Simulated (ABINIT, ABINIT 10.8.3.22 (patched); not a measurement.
# Ba2H3I (P-3m1): changed settings of a GW run in ABINIT

A base run on Ba2H3I (P-3m1), then changed inputs.

Calculated with ABINIT 10.8.3.22 (patched build); LDA and many-body steps on it, plane waves.

## Step 1: Set-up

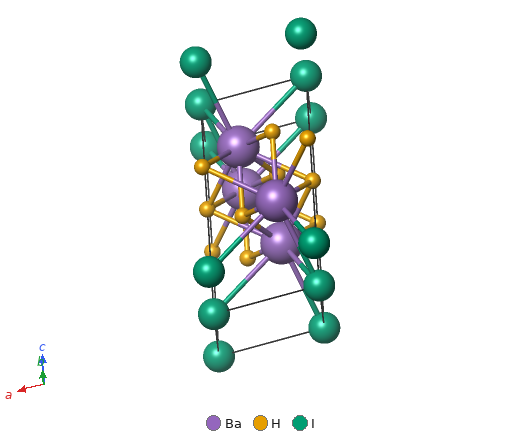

The cell as given, from a free direction (barium purple, hydrogen orange, iodine teal). 1×2×1 cells are drawn. Bonds to atoms that aren't drawn are left out. Some periodic images of atoms are drawn too.

Coordinates:

```cif
data_structure
_symmetry_space_group_name_H-M 'P-3m1'
_symmetry_Int_Tables_number 164
_cell_length_a 4.5364
_cell_length_b 4.5364
_cell_length_c 8.1196
_cell_angle_alpha 90.000
_cell_angle_beta 90.000
_cell_angle_gamma 120.000
_cell_volume 144.71
loop_
_atom_site_label
_atom_site_type_symbol
_atom_site_symmetry_multiplicity
_atom_site_Wyckoff_symbol
_atom_site_fract_x
_atom_site_fract_y
_atom_site_fract_z
_atom_site_occupancy
Ba1 Ba 2 d 0.66667 0.33333 0.68472 1
H1 H 2 d 0.66667 0.33333 0.35610 1
H2 H 1 b 0.00000 0.00000 0.50000 1
I1 I 1 a 0.00000 0.00000 0.00000 1
```

The cell and positions are those that the Materials Project relaxed with its own functionals (PBE, PBE+U or r2SCAN), kept fixed. Spin-orbit coupling is left out unless a step names it.

## Step 2: Screening, 3×3×1 mesh, 124 bands, screening to 122.5 eV

This step: ABINIT 10.8.3.22 (patched build); RPA screening on LDA, plane waves, norm-conserving pseudopotentials.

The RPA dielectric matrix is built and inverted for each q.

File run.abi:

```
acell 3*1.0 Angstrom
rprim 
  4.536403231722 0.000000000020 0.000000000000
  -2.268201615878 3.928640440471 0.000000000000
  0.000000000000 0.000000000000 8.119554120000
ntypat 3
znucl 56 1 53
natom 6
typat 1 1 2 2 2 3
xred 
  0.666666666667 0.333333333333 0.684719380000
  0.333333333333 0.666666666667 0.315280620000
  0.666666666667 0.333333333333 0.356100520000
  0.333333333333 0.666666666667 0.643899480000
  0.000000000000 0.000000000000 0.500000000000
  0.000000000000 0.000000000000 0.000000000000
pp_dirpath "pseudos"
pseudos "Ba.upf, H.upf, I.upf"
ecut 31
ngkpt 3 3 1
nshiftk 1
shiftk 0 0 0
kptopt 1
chksymbreak 0
istwfk *1
occopt 1
irdwfk 1
optdriver 3
nband 124
ecuteps 4.5
inclvkb 2
awtr 1
symchi 1
indata_prefix "in"
outdata_prefix "out"
tmpdata_prefix "tmp"
```

The run is started by

```sh
$ abinit run.abi > log
```

Output:

```text
.Version 10.8.3.22 of ABINIT. v10.8.2 released Aug 2026.

 Symmetries : space group P-3 m 1 (#164); Bravais hP (primitive hexag.)
[... echo of the input left out ...]
== DATASET  1 ==================================================================
-   mpi_nproc: 1, omp_nthreads: -1 (-1 if OMP is not activated)

--- !DatasetInfo
iteration_state: {dtset: 1, }
dimensions: {natom: 6, nkpt: 3, mband: 124, nsppol: 1, nspinor: 1, nspden: 1, mpw: 8061, }
cutoff_energies: {ecut:  31.0, pawecutdg:  -1.0, }
electrons: {nelect:   3.00000000E+01, charge:   0.00000000E+00, occopt:   1.00000000E+00, tsmear:   1.00000000E-02, }

 SCREENING: Calculation of the susceptibility and dielectric matrices

 Based on a program developped by R.W. Godby, V. Olevano, G. Onida, and L. Reining.
 Incorporated in ABINIT by V. Olevano, G.-M. Rignanese, and M. Torrent.
.Using double precision arithmetic ; gwpc =  8

[... cell and pseudopotentials left out ...]
--------------------------------------------------------------------------------

 ==== K-mesh for the wavefunctions ====
 Number of points in the irreducible wedge :     3
[... list of points left out ...]
 Together with 12 symmetry operations and time-reversal symmetry
 yields     9 points in the full Brillouin Zone.

 ==== Q-mesh for the screening function ====
 Number of points in the irreducible wedge :     3
[... list of points left out ...]
 Together with 12 symmetry operations and time-reversal symmetry
 yields     9 points in the full Brillouin Zone.

 setmesh: FFT mesh size selected  =    25x   25x   54
          total number of points  =        33750

 vcoul_init : cutoff-mode = AUXILIARY_FUNCTION
 q-points for optical limit:   1
     1)      0.000010    0.000020    0.000030

- screening: taking advantage of time-reversal symmetry
- Maximum band index for partially occupied states nbvw = 15
- Remaining bands to be divided among processors   nbcw = 109
- Number of bands treated by each node ~109

 Number of electrons calculated from density =   30.0000; Expected =   30.0000
 average of density, n =  0.030721
 r_s =    1.9807
 omega_plasma =   16.9073 [eV]

 calculating chi0 at frequencies [eV] :
  1    0.000000E+00    0.000000E+00
  2    0.000000E+00    1.690732E+01

--------------------------------------------------------------------------------
  q-point number  1        q = ( 0.000000, 0.000000, 0.000000) [r.l.u.]
--------------------------------------------------------------------------------
[... chi0 elements left out ...]
 For q-point:  0.000010 0.000020 0.000030
  dielectric constant =   4.9531
  dielectric constant without local fields =   5.6632

  Average fulfillment of the sum rule on Im[epsilon] for q-point    1 :     86.83  [%]
[... wings left out ...]
  q-point number  2        q = ( 0.333333, 0.000000, 0.000000) [r.l.u.]
--------------------------------------------------------------------------------
[... chi0 elements left out ...]
  Average fulfillment of the sum rule on Im[epsilon] for q-point    2 :     91.09  [%]

 [... 1 further q-points ...]
```

Wall time 47 s (1 MPI rank of Arm Neoverse V1, shared host); peak memory 0.35 GiB.

Numbers from this step:

```yaml
eps_infinity_with_local_fields_on_this_mesh_along_the_program_s_q_direction: 4.953
the_same_without_local_fields: 5.663
plasma_frequency: 16.91 eV
plane_waves_in_the_screening_matrix: 429
```

Local fields lower ε∞ by 13 %. On a Γ-centred mesh this coarse the value itself is usually too large, while a short band sum pulls it down.

## Step 3: Base

The self-energy is evaluated for the states that the input lists, and the levels follow from it, in one-shot runs by the linearised quasiparticle equation.

This step: G0W0 on LDA, plane waves, norm-conserving pseudopotentials.

run.abi, as its differences from that of step 2:

```diff
@@ -27,8 +27,17 @@
 irdwfk 1
-optdriver 3
+optdriver 4
 nband 124
+gwcalctyp 0
+ecutsigx 31
+symsigma 1
+nkptgw 2
+kptgw 
+  0.0000000000 0.0000000000 0.0000000000
+  0.3333333333 0.3333333333 0.0000000000
+bdgw 
+  14 18
+  14 17
 ecuteps 4.5
-inclvkb 2
-awtr 1
-symchi 1
+irdscr 1
+ppmodel 1
 indata_prefix "in"
```

The run is started by

```sh
$ abinit run.abi > log
```

Output:

```text
.Version 10.8.3.22 of ABINIT. v10.8.2 released Aug 2026.

 Symmetries : space group P-3 m 1 (#164); Bravais hP (primitive hexag.)
[... echo of the input left out ...]
== DATASET  1 ==================================================================
-   mpi_nproc: 1, omp_nthreads: -1 (-1 if OMP is not activated)

--- !DatasetInfo
iteration_state: {dtset: 1, }
dimensions: {natom: 6, nkpt: 3, mband: 124, nsppol: 1, nspinor: 1, nspden: 1, mpw: 8061, }
cutoff_energies: {ecut:  31.0, pawecutdg:  -1.0, }
electrons: {nelect:   3.00000000E+01, charge:   0.00000000E+00, occopt:   1.00000000E+00, tsmear:   1.00000000E-02, }

 SIGMA: Calculation of the GW corrections

 Based on a program developped by R.W. Godby, V. Olevano, G. Onida, and L. Reining.
 Incorporated in ABINIT by V. Olevano, G.-M. Rignanese, and M. Torrent.
.Using double precision arithmetic ; gwpc =  8

[... cell and pseudopotentials left out ...]
--------------------------------------------------------------------------------

 ==== K-mesh for the wavefunctions ====
 Number of points in the irreducible wedge :     3
[... list of points left out ...]
 Together with 12 symmetry operations and time-reversal symmetry
 yields     9 points in the full Brillouin Zone.

 ==== Q-mesh for screening function ====
 Number of points in the irreducible wedge :     3
[... list of points left out ...]
 Together with 12 symmetry operations and time-reversal symmetry
 yields     9 points in the full Brillouin Zone.

 vcoul_init : cutoff-mode = AUXILIARY_FUNCTION
 q-points for optical limit:   1
     1)      0.000010    0.000020    0.000030
 setmesh: FFT mesh size selected  =    40x   40x   80
          total number of points  =       128000

 Number of electrons calculated from density =   30.0000; Expected =   30.0000
 average of density, n =  0.030721
 r_s =    1.9807
 omega_plasma =   16.9073 [eV]

 === KS Band Gaps ===
  >>>> For spin  1
   Minimum direct gap =   2.4719 [eV], located at k-point      :   0.0000  0.0000  0.0000
   Fundamental gap    =   2.3089 [eV], Top of valence bands at :   0.0000  0.0000  0.0000
                                       Bottom of conduction at :   0.3333  0.3333  0.0000
 SIGMA fundamental parameters:
 PLASMON POLE MODEL  1
 number of plane-waves for SigmaX                 8055
 number of plane-waves for SigmaC and W            429
 number of plane-waves for wavefunctions          8055
 number of bands                                   124
 number of independent spin polarizations            1
 number of spinorial components                      1
 number of k-points in IBZ                           3
 number of q-points in IBZ                           3
 number of symmetry operations                      12
 number of k-points in BZ                            9
 number of q-points in BZ                            9
 number of frequencies for dSigma/dE                 9
 frequency step for dSigma/dE [eV]                0.25
 number of omega for Sigma on real axis              0
 max omega for Sigma on real axis  [eV]           0.00
 zcut for avoiding poles [eV]                     0.10

 EPSILON^-1 parameters (SCR file):
 dimension of the eps^-1 matrix on file            429
 dimension of the eps^-1 matrix used               429
 number of plane-waves for wavefunctions          8055
 number of bands                                   124
 number of q-points in IBZ                           3
 number of frequencies                               2
 number of real frequencies                          1
 number of imag frequencies                          1

 matrix elements of self-energy operator (all in [eV])

 Perturbative Calculation

--- !SelfEnergy_ee
iteration_state: {dtset: 1, }
kpoint     : [   0.000,    0.000,    0.000, ]
spin       : 1
KS_gap     :    2.472
QP_gap     :    4.007
Delta_QP_KS:    1.535
data: !SigmaeeData |
     Band     E0 <VxcDFT>   SigX SigC(E0)      Z dSigC/dE  Sig(E)    E-E0       E
       14   1.709 -10.744 -13.929   2.231   0.772  -0.295 -11.481  -0.737   0.972
       15   3.886 -10.469 -13.064   1.705   0.775  -0.291 -11.159  -0.689   3.197
       16   6.358  -8.401  -3.923  -3.447   0.819  -0.221  -7.556   0.845   7.204
       17   6.437  -9.533  -4.745  -3.527   0.813  -0.231  -8.509   1.025   7.461
       18   6.437  -9.533  -4.745  -3.527   0.813  -0.231  -8.509   1.025   7.461

--- !SelfEnergy_ee
iteration_state: {dtset: 1, }
kpoint     : [   0.333,    0.333,    0.000, ]
spin       : 1
KS_gap     :    4.127
QP_gap     :    5.807
Delta_QP_KS:    1.680
data: !SigmaeeData |
     Band     E0 <VxcDFT>   SigX SigC(E0)      Z dSigC/dE  Sig(E)    E-E0       E
       14   2.068 -10.852 -14.136   2.302   0.771  -0.297 -11.609  -0.757   1.311
       15   2.068 -10.852 -14.136   2.302   0.771  -0.297 -11.609  -0.757   1.311
       16   6.195  -8.824  -4.202  -3.489   0.815  -0.227  -7.901   0.923   7.118
       17   6.195  -8.824  -4.202  -3.489   0.815  -0.227  -7.901   0.923   7.118

== END DATASET(S) ==============================================================
================================================================================

 -outvars: echo values of variables after computation  --------
           etotal      0.0000000000E+00
            nband         124
             nkpt           3
          spgroup         164
 [... the other variables as echoed above ...]

 Calculation completed.
```

Elapsed: 38 s, on 1 MPI rank; peak memory 0.35 GiB.

Numbers from this step:

```
G0W0 gap on the points computed              : 3.921 eV
starting gap on the mesh                     : 2.309 eV
k of the valence top                         : 0, 0, 0
k of the conduction bottom                   : 0.3333, 0.3333, 0
Z at the valence top                         : 0.775
Z at the conduction bottom                   : 0.815
least direct G0W0 gap on the computed points : 4.007 eV
```

The gap on the mesh goes from 2.31 eV to 3.92 eV, a correction of +1.61 eV.

## Step 4: Coulomb singularity

run.abi, as its differences from that of step 3:

```diff
@@ -42,2 +42,3 @@
 ppmodel 1
+gw_icutcoul 0
 indata_prefix "in"
```

The run is started by

```sh
$ abinit run.abi > log
```

Output:

```text
.Version 10.8.3.22 of ABINIT. v10.8.2 released Aug 2026.

 Symmetries : space group P-3 m 1 (#164); Bravais hP (primitive hexag.)
[... echo of the input left out ...]
== DATASET  1 ==================================================================
-   mpi_nproc: 1, omp_nthreads: -1 (-1 if OMP is not activated)

--- !DatasetInfo
iteration_state: {dtset: 1, }
dimensions: {natom: 6, nkpt: 3, mband: 124, nsppol: 1, nspinor: 1, nspden: 1, mpw: 8061, }
cutoff_energies: {ecut:  31.0, pawecutdg:  -1.0, }
electrons: {nelect:   3.00000000E+01, charge:   0.00000000E+00, occopt:   1.00000000E+00, tsmear:   1.00000000E-02, }

 SIGMA: Calculation of the GW corrections

 Based on a program developped by R.W. Godby, V. Olevano, G. Onida, and L. Reining.
 Incorporated in ABINIT by V. Olevano, G.-M. Rignanese, and M. Torrent.
.Using double precision arithmetic ; gwpc =  8

[... cell and pseudopotentials left out ...]
--------------------------------------------------------------------------------

 ==== K-mesh for the wavefunctions ====
 Number of points in the irreducible wedge :     3
[... list of points left out ...]
 Together with 12 symmetry operations and time-reversal symmetry
 yields     9 points in the full Brillouin Zone.

 ==== Q-mesh for screening function ====
 Number of points in the irreducible wedge :     3
[... list of points left out ...]
 Together with 12 symmetry operations and time-reversal symmetry
 yields     9 points in the full Brillouin Zone.

 === Spherical cutoff ===

  Cutoff radius .........    12.8020 [Bohr]
  Volume of the sphere ..    8788.71 [Bohr^3]
 q-points for optical limit:   1
     1)      0.000010    0.000020    0.000030
 setmesh: FFT mesh size selected  =    40x   40x   80
          total number of points  =       128000

[...]
number of omega for Sigma on real axis              0
 max omega for Sigma on real axis  [eV]           0.00
 zcut for avoiding poles [eV]                     0.10

 EPSILON^-1 parameters (SCR file):
 dimension of the eps^-1 matrix on file            429
 dimension of the eps^-1 matrix used               429
 number of plane-waves for wavefunctions          8055
 number of bands                                   124
 number of q-points in IBZ                           3
 number of frequencies                               2
 number of real frequencies                          1
 number of imag frequencies                          1

 matrix elements of self-energy operator (all in [eV])

 Perturbative Calculation

--- !SelfEnergy_ee
iteration_state: {dtset: 1, }
kpoint     : [   0.000,    0.000,    0.000, ]
spin       : 1
KS_gap     :    2.472
QP_gap     :    3.990
Delta_QP_KS:    1.518
data: !SigmaeeData |
     Band     E0 <VxcDFT>   SigX SigC(E0)      Z dSigC/dE  Sig(E)    E-E0       E
       14   1.709 -10.744 -14.319   2.450   0.770  -0.299 -11.610  -0.866   0.843
       15   3.886 -10.469 -13.316   1.826   0.778  -0.285 -11.263  -0.794   3.093
       16   6.358  -8.401  -3.732  -3.773   0.808  -0.237  -7.677   0.725   7.083
[...]
--- !SelfEnergy_ee
iteration_state: {dtset: 1, }
kpoint     : [   0.333,    0.333,    0.000, ]
spin       : 1
KS_gap     :    4.127
QP_gap     :    5.837
Delta_QP_KS:    1.710
data: !SigmaeeData |
     Band     E0 <VxcDFT>   SigX SigC(E0)      Z dSigC/dE  Sig(E)    E-E0       E
[...]
16   6.195  -8.824  -4.005  -3.779   0.806  -0.241  -7.986   0.838   7.033
       17   6.195  -8.824  -4.005  -3.779   0.806  -0.241  -7.986   0.838   7.033

== END DATASET(S) ==============================================================
================================================================================

 -outvars: echo values of variables after computation  --------
           etotal      0.0000000000E+00
            nband         124
             nkpt           3
          spgroup         164
 [... the other variables as echoed above ...]

 Calculation completed.
```

Elapsed: 36 s, on 1 MPI rank; peak memory 0.35 GiB.

This step gave:

```yaml
g0w0_gap_on_the_points_computed: 3.940 eV
starting_gap_on_the_mesh: 2.309 eV
k_of_the_valence_top: 0, 0, 0
k_of_the_conduction_bottom: 0.3333, 0.3333, 0
z_at_the_valence_top: 0.778
z_at_the_conduction_bottom: 0.806
least_direct_g0w0_gap_on_the_computed_points: 3.99 eV
```

Against G0W0 in ABINIT (3×3×1 mesh, 124 bands, screening to 122.5 eV, Godby-Needs plasmon pole), the gap moves by +0.019 eV.

## Step 5: Side by side

Times are wall times on 1 MPI rank of Arm Neoverse V1, shared host, good to a factor of about two. A run's time includes the screening step that it read.

```
                run   mesh  bands  screening cutoff (eV)  DFT gap (eV)  gap on the mesh (eV)  direct (eV)  ε∞ used  time
               base  3×3×1    124                  122.5         2.309                 3.921        4.007     4.95  85 s
Coulomb singularity  3×3×1    124                  122.5         2.309                 3.940        3.990     4.95  84 s
```

## Step 6: What came out

* base: 3.921 eV
* Coulomb singularity: 3.940 eV
* known limits: not at the basis limit; no spin-orbit coupling; coarse k mesh

In words: Coulomb singularity: +0.019 eV against base (keys changed: gw_icutcoul). Bands and cutoff are finite, so the gap is not at the basis limit. The miss can reach some tenths of an eV and take either sign; the mesh is an error of its own. In the G0W0 runs levels were corrected at 2 k points alone, so a gap called «on the mesh» is the least over those, and an edge elsewhere would be missed. The 3×3×1 mesh is coarse for this cell, which bears on the long-range parts of exchange and screening. The many-body steps are scalar-relativistic: spin-orbit coupling is not in them.

[Paths, hosts, dates, memory and timing lines, banners, echoed tables and standing remarks are left out of the program output.]

[Logs are printed without paths, hosts, clocks, repeated set-up lines and the standing remarks that a program may print on its own settings, such as how far it seeks lower states.]

[Runs of the session that timed out or met a known fault of the program may be left out.]

[Hosts, paths, dates, database ids (printed as entryN), source tags and the programs' standing remarks are cut or masked in the printed files.]

[G0W0 gaps are taken among the corrected bands and points alone; a level outside them can change the order at an edge.]

[Where the unnamed code stands beside ABINIT at settings called matched, ABINIT's density can come from a denser mesh and the files from another edition; pairs whose starting gaps differed by over 0.03 eV were left out, so agreement reads better than it is.]
